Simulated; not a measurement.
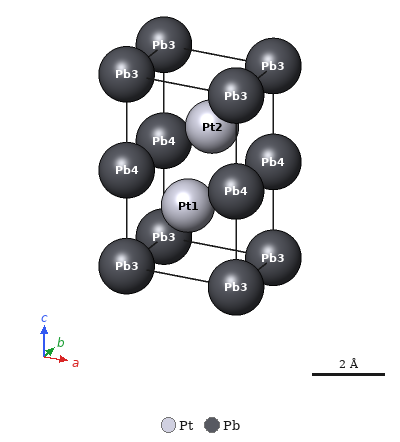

Figure 1. The structure (spheres-only view of the cell of the calculation, seen slightly off an axis; atoms are numbered from 1 in the order of the input). An atom can appear more than once, as a periodic image.

**PtPb: single-point calculation**

- system: PtPb (4 atoms in the cell)
- method: DFT r2SCAN, scalar-relativistic, plane waves, PAW, no spin polarisation

The structure derives from an entry of the Crystallography Open Database. It belongs to a series of runs on one base structure; here: states of the whole zone by energy, transport at constant relaxation time. Figures and captions count atoms from 1; the log counts them from 0 in places.

## Input
```yaml
crystal:
  lattice:
    - [4.2500013307, 0.0, 0.0]
    - [-2.1250006654, 3.6806091185, 0.0]
    - [0.0, 0.0, 5.4560005777]
  atoms:
    - { symbol: Pt, position: [0.3333333333, 0.6666666667, 0.25] }
    - { symbol: Pt, position: [0.6666666667, 0.3333333333, 0.75] }
    - { symbol: Pb, position: [0.0, 0.0, 0.0] }
    - { symbol: Pb, position: [0.0, 0.0, 0.5] }
basis:
  ecutwfc: 500
  ecutrho_ratio: 4
kpoints:
  mp_grid: { grid: [10, 10, 6] }
hamiltonian:
  xc: r2scan
scf:
  occupations: { method: gaussian, width: 0.05 }
output:
  forces: true
  stress: true
  eigenvalues: true
  states_by_energy: { minimum_broadening: 0.05 }
```

Hardware: 4 threads of Arm Neoverse V1, 112 GiB of memory available, shared host.

Launch command:
```bash
dft run input.yaml --threads 4 --pin off --max-ram 9216MiB --backend cpu --events-out ev --progress --plain --runs-dir out
```

## The program's output
```
Engine: dft, aarch64-unknown-linux-gnu
Pseudopotentials: kind: paw
Pseudopotential: Pt, paw, valence charge 18, recommended cutoff 500 eV (meta_gga), Pt.paw
Pseudopotential: Pb, paw, valence charge 14, recommended cutoff 500 eV (meta_gga), Pb.paw
Functional definition: r2SCAN
  parameter k0 = 0.174
  parameter k1 = 0.065
  parameter a1 = 4.9479
  exchange = r2scan_x(k0 = k0, k1 = k1, a1 = a1)
  correlation = r2scan_c
Crystal: 4 atoms, lattice volume = 85.346 Å³
Basis set: ecut = 500 eV, 2197 PW (Γ), exchange–correlation on 128×128×160 points (64 copies of the dense FFT grid, shifted against one another)
Bands: 39, of which v1, the nominal top of the filled ones, is band 32 counted from 1 (31 counted from 0)
Symmetry: 24 space group operations
Space group: P63/mmc (ITA 194), of the structure as read, at distance tolerance 4.4e-5 Å
k-points: 56 of 600
Non-local potential: Pt, projectors of the file, l = 0: 3, l = 1: 2, l = 2: 2, l = 3: 1
Non-local potential: Pb, projectors of the file, l = 0: 2, l = 1: 2, l = 2: 2, l = 3: 2
PAW form: soft (Blöchl's): semilocal exchange-correlation on the pseudo side does not see the compensation charge
PAW frozen core: Pt, regenerated for the run's functional (the file was generated under x = pbe(κ = 0.804, μ = 0.2195149727645171), c = pbe(β = 0.06672455060314922))
PAW frozen core: Pb, regenerated for the run's functional (the file was generated under x = pbe(κ = 0.804, μ = 0.2195149727645171), c = pbe(β = 0.06672455060314922))
PAW one-centre angular grid: Pt, 590 points (default); XC on 160 Gauss nodes
PAW one-centre angular grid: Pb, 590 points (default); XC on 160 Gauss nodes
Initial density: superposition of atomic densities (neutral atoms: chi_scale 0, normalization atom), corrected by the library's trained network
Initial wavefunctions: pseudopotential atomic-orbital guess
Functional: x = r2scan, c = r2scan; τ floored in thin density (d = 2e-4 eV/Å³)
SCF iter   1: F=—  HF=-48913.629992 eV  |F-HF|=—  |Δ(HF+E_count)|=         —  Δρ=1.29e-2  dr2=1.95e-1  dr2_τ=4.29e-2  ethr=1.77e-3  ⟨swp⟩=7.7  Hψ=9576  notcnv=0  defer=10
preconditioner: auto → LDOS  [insulator: Δε(μ)=0.053 eV  Ē_g=14.439 eV  σ=0.050 eV  W_gap=0.51  n_scr=22 (ndim 8)  ℏωp=27.8 eV  f_vac=0.013  D(μ)=1.44/eV (n_scr^D=8)  ε∞_Penn≈4.7  β→1.0]
SCF iter   2: F=—  HF=-48913.651984 eV  |F-HF|=—  |Δ(HF+E_count)|=   2.20e-2  Δρ=1.17e-2  dr2=1.32e-1  dr2_τ=3.01e-2  ethr=3.05e-4  ⟨swp⟩=3.1  Hψ=4821  notcnv=0  defer=96
SCF iter   3: F=—  HF=-48913.622673 eV  |F-HF|=—  |Δ(HF+E_count)|=   2.93e-2  Δρ=1.32e-3  dr2=2.47e-3  dr2_τ=2.11e-4  ethr=2.06e-4  ⟨swp⟩=2.7  Hψ=4096  notcnv=0  defer=96
SCF iter   4: F=—  HF=-48913.622467 eV  |F-HF|=—  |Δ(HF+E_count)|=   2.07e-4  Δρ=2.51e-4  dr2=3.58e-5  dr2_τ=3.24e-6  ethr=3.86e-6  ⟨swp⟩=2.2  Hψ=2870  notcnv=0  defer=96
SCF iter   5: F=—  HF=-48913.622487 eV  |F-HF|=—  |Δ(HF+E_count)|=   2.06e-5  Δρ=6.41e-5  dr2=2.26e-6  dr2_τ=4.00e-7  ethr=5.60e-8  ⟨swp⟩=2.1  Hψ=3444  notcnv=0  defer=96
SCF iter   6: F=-48913.622488 eV  HF=-48913.622488 eV  |F-HF|=1.72e-8  |Δ(HF+E_count)|=   1.03e-6  Δρ=1.05e-5  dr2=9.14e-8  dr2_τ=8.64e-9  ethr=1.56e-10  ⟨swp⟩=10.9  Hψ=13663  notcnv=0
SCF 1 converged in 6 iterations: F = -48913.622488 eV  dr2 = 9.14e-8
  greatest PAW one-centre occupation: 1.000 electrons in one spin orbital (limit 2), on the Pt atom at site 1 (counted from 0), in its partial waves of l = 0
```

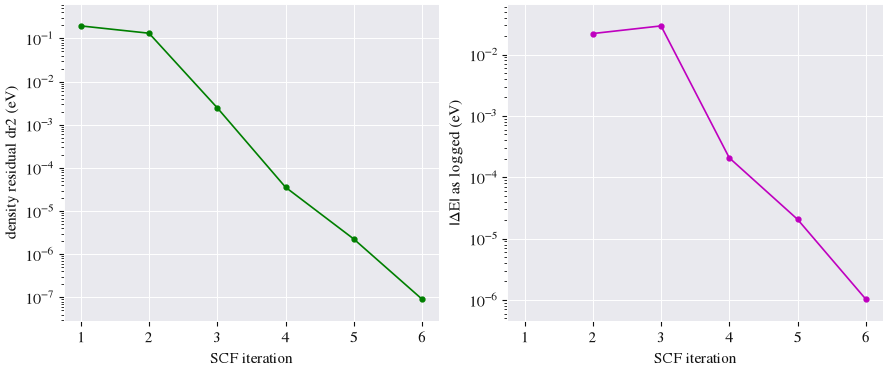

Figure 2. Convergence of the self-consistent field: density residual dr2 and size of the energy change against the SCF iteration. The residual falls at every step.

```
NSCF: frozen V_eff on 8 k-points
SCF converged after 6 iterations
Free energy (F): -48913.622488 eV
Harris-Foulkes:  -48913.622488 eV  (|F-HF|=1.72e-8)
Internal energy: -48913.620485 eV  (E = F + TS)
E sigma→0 (E₀):  -48913.621486 eV
Entropy (-TS):   -0.002004 eV (-0.501 meV/atom)
Fermi energy:    15.805713 eV
--- Per-component energies (eV) ---
  E_band       = -504.574372
  E_kinetic    = 1872.229468
  E_local      = -5888.440455  (includes V_loc(G=0)·N_el)
  E_nonlocal   = 1112.358380
  E_hartree    = 2303.798588
  E_xc         = -916.518537
  E_vxc        = -966.361984  (∫ρ·V_xc dr)
  E_paw        = -39842.295200  (= ΣΔE_a)
  E_vpaw       = -1306.792450  (= ΣTr[D̂ρ^β])
  E_aug_tail   = 0.000335  (compensation charges beyond the density's cutoff)
  E_vtau       = 64.853767  (kinetic-family band-sum trace: ∫τ·v_τ [+ j·A + Jᵃ·Aᵃ] dr)
  E_ewald      = -7556.221081
  E_core_change = 1.468016  (= ΣΔE_core)
  E_smearing   = -0.002004  (= −TS)
  E_closure    = -0.000000  (closes the sum)
  Σ components = -48913.622488   (vs F -48913.622488, Δ=0.00e0)
--- Forces (eV/Å), atoms counted from 1 ---
  atom   1  Pt     0.00000000    -0.00000000    -0.00000000
  atom   2  Pt    -0.00000000     0.00000000     0.00000000
  atom   3  Pb     0.00000000    -0.00000000    -0.00000000
  atom   4  Pb     0.00000000     0.00000000     0.00000000
  max |Σ_I F_I| component: 1.39e-17 eV/Å
--- Stress (GPa, compression-positive) ---
        3.334754      -0.000000       0.000000
        0.000000       3.334754       0.000000
        0.000000       0.000000      30.200809
  P = ⅓ Tr σ = 12.2901 GPa (122.901 kbar)
--- Band table (eV; the first three rows and the last of 56) ---
  k-point 0: bands = ["-84.1127", "-84.1123", "-37.8366", "-37.8366", "-37.8314", "-37.8314", "-37.7663", "-37.7518", "-3.4071", "-2.6303", "-2.6303", "-2.0586", "-2.0586", "-2.0112", "-2.0112", "-1.7659", "-1.7659", "-1.4683", "2.9867", "8.9588", "9.1874", "11.2184", "11.2184", "12.8460", "12.8460", "12.8952", "12.8952", "12.9124", "12.9124", "13.1890", "14.2164", "17.9576", "19.1660", "19.1660", "21.4027", "21.5573", "21.5573", "21.9739", "21.9739"]
  k-point 1: bands = ["-84.1127", "-84.1123", "-37.8362", "-37.8362", "-37.8318", "-37.8318", "-37.7654", "-37.7528", "-3.2783", "-2.5786", "-2.5786", "-2.0538", "-2.0538", "-2.0196", "-2.0196", "-1.8238", "-1.8238", "-1.5959", "3.1368", "7.1899", "10.9312", "11.2721", "11.2721", "12.4641", "12.4641", "12.9484", "12.9484", "13.1595", "13.2805", "13.2805", "14.6444", "17.9756", "19.1711", "19.1711", "20.7323", "20.7437", "20.7437", "22.7725", "22.7725"]
  k-point 2: bands = ["-84.1126", "-84.1124", "-37.8353", "-37.8353", "-37.8327", "-37.8327", "-37.7627", "-37.7554", "-2.9240", "-2.4350", "-2.4350", "-2.0652", "-2.0652", "-2.0399", "-2.0399", "-1.9550", "-1.9550", "-1.9486", "3.5995", "5.6050", "11.4317", "11.4317", "12.0445", "12.0445", "12.1732", "13.0414", "13.1972", "13.1972", "13.4826", "13.4826", "16.1042", "18.0537", "19.2231", "19.2231", "19.7820", "19.9337", "19.9337", "21.8942", "23.6119"]
  k-point 55: bands = ["-84.1125", "-84.1125", "-37.8355", "-37.8355", "-37.8351", "-37.8351", "-37.7585", "-37.7585", "-2.4152", "-2.4152", "-2.2652", "-2.2652", "-2.2196", "-2.2196", "-1.9966", "-1.9966", "-1.9816", "-1.9816", "5.5965", "5.5965", "10.5383", "10.5383", "12.4869", "12.4869", "12.6288", "12.6288", "13.1536", "13.1536", "13.4123", "13.4123", "14.6748", "14.6748", "14.8072", "14.8072", "20.8046", "20.8046", "24.3655", "24.3655", "24.7261"]
```

## Results in brief

| quantity | value |
| --- | --- |
| outcome | converged |
| space group (tolerance 0.01 Å) | P6₃/mmc (194) |
| electrons treated | 64 |
| free energy | −48913.6225 eV |
| Fermi energy | 15.806 eV |
| gap on the k-point mesh | none (metallic) |
| pressure | 12.29 GPa |
| largest force (length of the vector) | under 0.001 eV/Å |
| wall time | 7 min (CPU time 26 min) |
| peak memory | 1.4 GiB |

## Remarks

Spin–orbit coupling is left out, which matters for Pb and Pt.
